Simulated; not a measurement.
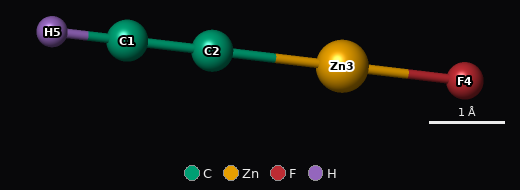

Fig. 1: The structure as given in the input (ball-and-stick view, seen at a tilt; atoms are numbered from 1 in the order of the input). Sticks mark near contacts.

## Run report: C2HFZn, molecular dynamics (part 1 of 2)

System: C2HFZn.
Method: RKS BLYP/6-31G*.

The geometry comes from this level: PBE0-D4/def2-TZVP. Figures and captions count atoms from 1; the log counts them from 0 in places.

### The input
```yaml
crystal:
  periodic: [false, false, false]
  atoms:
    - {symbol: C, position_ang: [1.001009, 0.872568, 0.888578]}
    - {symbol: C, position_ang: [0.244348, 0.212998, 0.216758]}
    - {symbol: Zn, position_ang: [-0.912076, -0.795036, -0.809713]}
    - {symbol: F, position_ang: [-2.002400, -1.745458, -1.777358]}
    - {symbol: H, position_ang: [1.669120, 1.454929, 1.481735]}
basis:
  gaussian: {orbitals: "6-31G*"}
hamiltonian: {xc: {name: BLYP}}
md: {timestep: 1 fs, n_steps: 30, ensemble: nvt_nose_hoover, temperature: 700, initial_velocities: maxwell_boltzmann, seed: 533}
```

Machine: 2 threads of Arm Neoverse V1, 23 GiB of memory available, shared host.

Command:
```bash
dft run in.yaml --threads 2 --pin off --events-out ev --progress --plain --max-ram 4352MiB
```

### The program's output
```
Functional definition: BLYP
  name "BLYP"
  cite "Becke, Phys. Rev. A 38, 3098 (1988) doi:10.1103/PhysRevA.38.3098"
  cite "Lee, Yang & Parr, Phys. Rev. B 37, 785 (1988) doi:10.1103/PhysRevB.37.785"
  parameter beta = 0.0042
  parameter a = 0.04918
  parameter b = 0.132
  parameter c = 0.2533
  parameter d = 0.349
  exchange = b88_x(beta = beta)
  correlation = lyp_c(a = a, b = b, c = c, d = d)
876 factors; their error is unknown
mean field evaluation 1: about -53200.8033 eV, gradient 1.1e2 eV
mean field evaluation 2: about -53086.4203 eV, gradient 2.3e2 eV
mean field evaluation 4: about -53212.7706 eV, gradient 4.7e1 eV
mean field evaluation 8: about -53218.2179 eV, gradient 5.4e-1 eV
mean field evaluation 16: about -53218.1881 eV, gradient 2.5e-5 eV
mean field -53218.18811134 eV, -1955.7323405082 hartree, gradient 2.5e-5 eV, S^2 0.000000; 0 other end points of the search recorded, 0 dependent functions left out
the calculation of the forces begins
reference -53218.18840723 eV, -1955.7323513821 hartree; 26, 26 occupied and 57, 57 virtual orbitals, 876 factors
md step     0: t =     0.00 fs  T =   700.0 K  F+E_penalty+E_count = -53218.18811134 eV  E_kin = 0.271446 eV  conserved = -53217.91666534 eV  (28 SCF iters)
these checks for a lower state are left out or cut short: starts, cluster_reference, orbital_swaps, neighbouring_geometries, increment
876 factors; their error is unknown
mean field -53218.20233330 eV, -1955.7328631557 hartree, gradient 1.7e-5 eV, S^2 0.000000; 0 other end points of the search recorded, 0 dependent functions left out
the calculation of the forces begins
reference -53218.20262936 eV, -1955.7328740357 hartree; 26, 26 occupied and 57, 57 virtual orbitals, 876 factors
md step     1: t =     1.00 fs  T =   735.8 K  F+E_penalty+E_count = -53218.20233330 eV  E_kin = 0.285333 eV  conserved = -53217.91699967 eV  (29 SCF iters)
[... from here on the SCF iterations and repeated set-up lines of each step are left out, up to the last step ...]
md step     2: t =     2.00 fs  T =   698.2 K  F+E_penalty+E_count = -53218.18676965 eV  E_kin = 0.270747 eV  conserved = -53217.91602024 eV  (29 SCF iters)
md step     3: t =     3.00 fs  T =   621.6 K  F+E_penalty+E_count = -53218.15600199 eV  E_kin = 0.241027 eV  conserved = -53217.91497076 eV  (29 SCF iters)
md step     4: t =     4.00 fs  T =   546.1 K  F+E_penalty+E_count = -53218.12627086 eV  E_kin = 0.211771 eV  conserved = -53217.91449906 eV  (30 SCF iters)
md step     5: t =     5.00 fs  T =   491.3 K  F+E_penalty+E_count = -53218.10504626 eV  E_kin = 0.190527 eV  conserved = -53217.91452983 eV  (30 SCF iters)
md step     6: t =     6.00 fs  T =   458.8 K  F+E_penalty+E_count = -53218.09235556 eV  E_kin = 0.177930 eV  conserved = -53217.91445758 eV  (31 SCF iters)
md step     7: t =     7.00 fs  T =   453.3 K  F+E_penalty+E_count = -53218.08973747 eV  E_kin = 0.175774 eV  conserved = -53217.91402818 eV  (31 SCF iters)
md step     8: t =     8.00 fs  T =   486.7 K  F+E_penalty+E_count = -53218.10287263 eV  E_kin = 0.188723 eV  conserved = -53217.91426048 eV  (31 SCF iters)
md step     9: t =     9.00 fs  T =   544.8 K  F+E_penalty+E_count = -53218.12699415 eV  E_kin = 0.211281 eV  conserved = -53217.91588770 eV  (32 SCF iters)
md step    10: t =    10.00 fs  T =   569.8 K  F+E_penalty+E_count = -53218.13804999 eV  E_kin = 0.220968 eV  conserved = -53217.91733448 eV  (32 SCF iters)
md step    11: t =    11.00 fs  T =   512.9 K  F+E_penalty+E_count = -53218.11532575 eV  E_kin = 0.198887 eV  conserved = -53217.91677494 eV  (32 SCF iters)
md step    12: t =    12.00 fs  T =   395.7 K  F+E_penalty+E_count = -53218.06765377 eV  E_kin = 0.153452 eV  conserved = -53217.91461848 eV  (32 SCF iters)
md step    13: t =    13.00 fs  T =   296.8 K  F+E_penalty+E_count = -53218.02750651 eV  E_kin = 0.115084 eV  conserved = -53217.91291201 eV  (32 SCF iters)
md step    14: t =    14.00 fs  T =   277.9 K  F+E_penalty+E_count = -53218.02040335 eV  E_kin = 0.107755 eV  conserved = -53217.91321112 eV  (32 SCF iters)
md step    15: t =    15.00 fs  T =   330.5 K  F+E_penalty+E_count = -53218.04230344 eV  E_kin = 0.128149 eV  conserved = -53217.91480933 eV  (32 SCF iters)
md step    16: t =    16.00 fs  T =   401.1 K  F+E_penalty+E_count = -53218.07033412 eV  E_kin = 0.155536 eV  conserved = -53217.91557797 eV  (32 SCF iters)
md step    17: t =    17.00 fs  T =   459.0 K  F+E_penalty+E_count = -53218.09236375 eV  E_kin = 0.177979 eV  conserved = -53217.91532690 eV  (31 SCF iters)
md step    18: t =    18.00 fs  T =   502.7 K  F+E_penalty+E_count = -53218.10959526 eV  E_kin = 0.194941 eV  conserved = -53217.91579043 eV  (29 SCF iters)
md step    19: t =    19.00 fs  T =   514.8 K  F+E_penalty+E_count = -53218.11479070 eV  E_kin = 0.199628 eV  conserved = -53217.91651579 eV  (31 SCF iters)
md step    20: t =    20.00 fs  T =   474.2 K  F+E_penalty+E_count = -53218.09817919 eV  E_kin = 0.183866 eV  conserved = -53217.91588819 eV  (31 SCF iters)
md step    21: t =    21.00 fs  T =   404.2 K  F+E_penalty+E_count = -53218.06925621 eV  E_kin = 0.156743 eV  conserved = -53217.91429740 eV  (31 SCF iters)
md step    22: t =    22.00 fs  T =   363.8 K  F+E_penalty+E_count = -53218.05225508 eV  E_kin = 0.141067 eV  conserved = -53217.91316745 eV  (30 SCF iters)
md step    23: t =    23.00 fs  T =   396.4 K  F+E_penalty+E_count = -53218.06488398 eV  E_kin = 0.153721 eV  conserved = -53217.91334921 eV  (30 SCF iters)
md step    24: t =    24.00 fs  T =   495.1 K  F+E_penalty+E_count = -53218.10433007 eV  E_kin = 0.191978 eV  conserved = -53217.91479740 eV  (30 SCF iters)
md step    25: t =    25.00 fs  T =   603.8 K  F+E_penalty+E_count = -53218.14791516 eV  E_kin = 0.234138 eV  conserved = -53217.91655512 eV  (30 SCF iters)
md step    26: t =    26.00 fs  T =   656.5 K  F+E_penalty+E_count = -53218.16854829 eV  E_kin = 0.254594 eV  conserved = -53217.91712123 eV  (30 SCF iters)
md step    27: t =    27.00 fs  T =   630.2 K  F+E_penalty+E_count = -53218.15697496 eV  E_kin = 0.244373 eV  conserved = -53217.91617005 eV  (31 SCF iters)
md step    28: t =    28.00 fs  T =   552.8 K  F+E_penalty+E_count = -53218.12578896 eV  E_kin = 0.214363 eV  conserved = -53217.91536935 eV  (31 SCF iters)
md step    29: t =    29.00 fs  T =   455.5 K  F+E_penalty+E_count = -53218.08753718 eV  E_kin = 0.176648 eV  conserved = -53217.91516146 eV  (31 SCF iters)
these checks for a lower state are left out or cut short: starts, cluster_reference, orbital_swaps, neighbouring_geometries, increment
876 factors; their error is unknown
mean field -53218.04836929 eV, -1955.7272050827 hartree, gradient 1.7e-5 eV, S^2 0.000000; 0 other end points of the search recorded, 0 dependent functions left out
the calculation of the forces begins
reference -53218.04866860 eV, -1955.7272160822 hartree; 26, 26 occupied and 57, 57 virtual orbitals, 876 factors
876 factors; their error is unknown
mean field evaluation 256: about -53218.0786 eV, gradient 6.2e-2 eV
mean field -53218.04836929 eV, -1955.7272050827 hartree, gradient 1.7e-5 eV, S^2 0.000000; 1 other end points of the search recorded, 0 dependent functions left out
the calculation of the forces begins
reference -53218.04866860 eV, -1955.7272160822 hartree; 26, 26 occupied and 57, 57 virtual orbitals, 876 factors
md step    30: t =    30.00 fs  T =   357.5 K  F+E_penalty+E_count = -53218.04836929 eV  E_kin = 0.138645 eV  conserved = -53217.91427367 eV  (29 SCF iters)
```

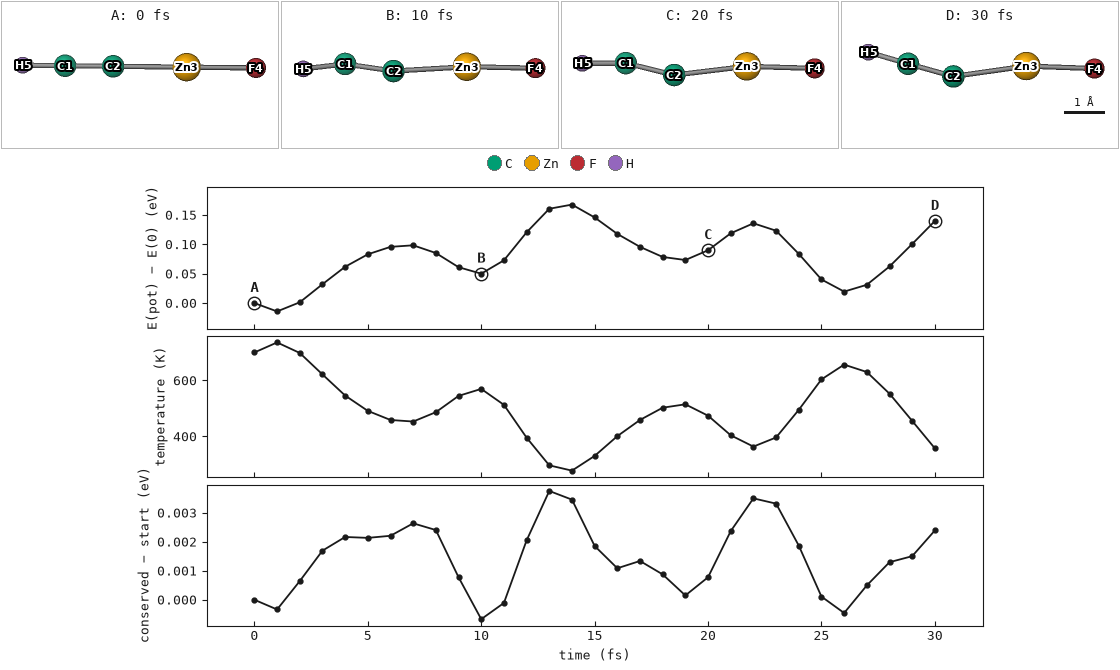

Fig. 2: Frames of the molecular dynamics (ball-and-stick, seen at a tilt) above the curves, on which the letters mark them. The trajectory kept here has 31 frames over 30 fs. The temperature starts at 700 K, ranges from 278 to 736 K and averages 475 K over the second half. The potential energy ends 0.140 eV above its first value. The conserved quantity stays within 0.0044 eV. After an unweighted best fit of the last frame on the first, the root-mean-square displacement is 0.19 Å, and C2 has moved furthest (0.32 Å).

```
Total energy: -53218.04866860 eV, -1955.7272160822 hartree
Atom 0 at     0.928855     0.795727     0.910178 Å, force     2.582645     1.029931     2.916438 eV/Å
Atom 1 at     0.225374     0.389668     0.040410 Å, force    -2.684908    -1.893559    -2.863093 eV/Å
Atom 2 at    -0.893212    -0.824178    -0.786538 Å, force     0.190139     0.722532    -0.107965 eV/Å
Atom 3 at    -2.008881    -1.687395    -1.768339 Å, force    -0.079449    -0.234664     0.008536 eV/Å
Atom 4 at     1.653589     1.061246     1.652482 Å, force    -0.008427     0.375759     0.046084 eV/Å
Dipole moment:     0.278010     0.034466     0.329367 e Å
```

### Trajectory as extended XYZ (Å, eV, eV/Å), 31 frames, from step=0 to step=30
```
5
Properties=species:S:1:pos:R:3:forces:R:3 step=0 time_fs=0.0 energy=-53218.18811 temperature=700.0
C     1.0010    0.8726    0.8886    0.9801   0.8543   0.8703
C     0.2443    0.2130    0.2168   -1.4371  -1.2527  -1.2761
Zn   -0.9121   -0.7950   -0.8097   -0.0618  -0.0539  -0.0547
F    -2.0024   -1.7455   -1.7774    0.3327   0.2900   0.2952
H     1.6691    1.4549    1.4817    0.1861   0.1623   0.1652
5
Properties=species:S:1:pos:R:3:forces:R:3 step=1 time_fs=1.0 energy=-53218.20233 temperature=735.8
C     1.0060    0.8679    0.8954    0.6987   0.6883   0.6586
C     0.2383    0.2182    0.2048   -0.5895  -0.4807  -0.5358
Zn   -0.9116   -0.7963   -0.8089   -0.1241  -0.1426  -0.1157
F    -2.0030   -1.7437   -1.7776    0.3249   0.2870   0.2901
H     1.6657    1.4939    1.4951   -0.3100  -0.3520  -0.2973
5
Properties=species:S:1:pos:R:3:forces:R:3 step=2 time_fs=2.0 energy=-53218.18677 temperature=698.2
C     1.0115    0.8639    0.9027    0.1656   0.3883   0.2144
C     0.2318    0.2229    0.1924    0.3341   0.3130   0.2925
Zn   -0.9112   -0.7975   -0.8081   -0.1928  -0.2331  -0.1820
F    -2.0035   -1.7418   -1.7778    0.3125   0.2788   0.2812
H     1.6594    1.5295    1.5055   -0.6194  -0.7470  -0.6061
5
Properties=species:S:1:pos:R:3:forces:R:3 step=3 time_fs=3.0 energy=-53218.15600 temperature=621.6
C     1.0172    0.8601    0.9102   -0.5392  -0.0251  -0.4025
C     0.2255    0.2280    0.1802    1.2032   1.0162   1.0912
Zn   -0.9109   -0.7988   -0.8073   -0.2553  -0.3131  -0.2427
F    -2.0038   -1.7397   -1.7778    0.2954   0.2654   0.2683
H     1.6471    1.5580    1.5102   -0.7042  -0.9434  -0.7143
5
Properties=species:S:1:pos:R:3:forces:R:3 step=4 time_fs=4.0 energy=-53218.12627 temperature=546.1
C     1.0224    0.8564    0.9174   -1.3030  -0.5072  -1.0974
C     0.2202    0.2338    0.1690    1.9108   1.5465   1.7591
Zn   -0.9105   -0.8001   -0.8065   -0.2976  -0.3695  -0.2862
F    -2.0039   -1.7375   -1.7776    0.2736   0.2465   0.2516
H     1.6281    1.5775    1.5081   -0.5838  -0.9162  -0.6271
5
Properties=species:S:1:pos:R:3:forces:R:3 step=5 time_fs=5.0 energy=-53218.10505 temperature=491.3
C     1.0266    0.8522    0.9237   -2.0212  -1.0107  -1.7769
C     0.2165    0.2409    0.1591    2.3820   1.8526   2.2217
Zn   -0.9102   -0.8015   -0.8058   -0.3076  -0.3900  -0.3024
F    -2.0039   -1.7352   -1.7774    0.2471   0.2222   0.2310
H     1.6035    1.5881    1.4999   -0.3003  -0.6740  -0.3734
5
Properties=species:S:1:pos:R:3:forces:R:3 step=6 time_fs=6.0 energy=-53218.09236 temperature=458.8
C     1.0292    0.8472    0.9286   -2.5801  -1.4567  -2.3330
C     0.2147    0.2495    0.1510    2.5681   1.9067   2.4272
Zn   -0.9100   -0.8029   -0.8052   -0.2774  -0.3656  -0.2850
F    -2.0038   -1.7327   -1.7770    0.2160   0.1926   0.2065
H     1.5760    1.5924    1.4882    0.0735  -0.2769  -0.0156
```

The run behind this (5 atoms in its input) needed 39 s (wall time) on 2 threads of Arm Neoverse V1. The machine was shared, and the program was a development build.
